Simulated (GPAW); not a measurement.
The Ag L₃ edge of atom 2 in AgI (Fm-3m), with 6 I at 3.03 Å (octahedral, site symmetry m-3m), was computed in 2 ways: full core hole (charged cell) and no core hole. Program and functional: GPAW, LDA, Gaussian full width 2.4 eV up to 4 eV, rising linearly to 3.5 eV at 25 eV; cells of 2 and 12 atoms (the run without a hole in the smaller).

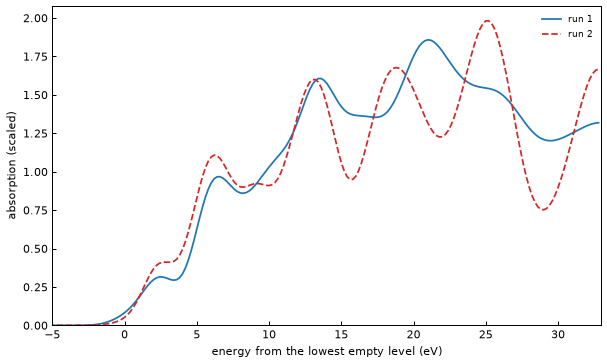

Each run is counted from its own lowest empty level or Fermi level and scaled to a mean of 1 over its first 20 eV.

**Question.** Which run is which?

Run 1: full core hole (charged cell) (area from −2 to 6 eV 2.3, main maxima 6.6 eV (0.97), 13.6 eV (1.61) and 21.0 eV (1.86)). Run 2: no core hole (area from −2 to 6 eV 2.9, main maxima 6.2 eV (1.11), 13.2 eV (1.60), 18.8 eV (1.68) and 25.2 eV (1.98)). With each curve scaled to its own mean, the area from −2 to 6 eV with the hole is 2.3 against 2.9, and the centre of weight from −1 to 20 eV moves by +0.3 eV (first and strongest maxima below 20 eV: 6.2 eV (1.11), 13.2 eV (1.60) and 18.8 eV (1.68) without the hole, 6.6 eV (0.97) and 13.6 eV (1.61) with it): the weight at the onset falls.

Measured cost of the runs behind these results (GPAW, LDA, AgI, cutoff 430 eV), all on 4 MPI ranks of Arm Neoverse V2, shared host:

| run | atoms | k-mesh | spectrum's k-mesh | empty bands | core hole | wall time |
| --- | --- | --- | --- | --- | --- | --- |
| SCF | 2 | 7×7×7 | – | – | – | 5.5 s |
| core-level spectrum | 2 | 7×7×7 | 4×4×4 | 37 | – | 14 s |
| core-level spectrum | 12 | 2×2×2 | 2×2×2 | 202 | FCH | 2.5 min |

[Hosts, paths, dates, database ids (printed as entryN), source tags and the programs' standing remarks are cut or masked in the printed files.]

[Lists of maxima count a maximum above −3 eV only where it reaches 4 % of the highest in the window and stands out from its surroundings by 2 % of it (1.5 % where it reaches 55 %); shoulders and weaker maxima are passed over, and of the rest the first, up to two pre-edge ones and the few strongest are named.]
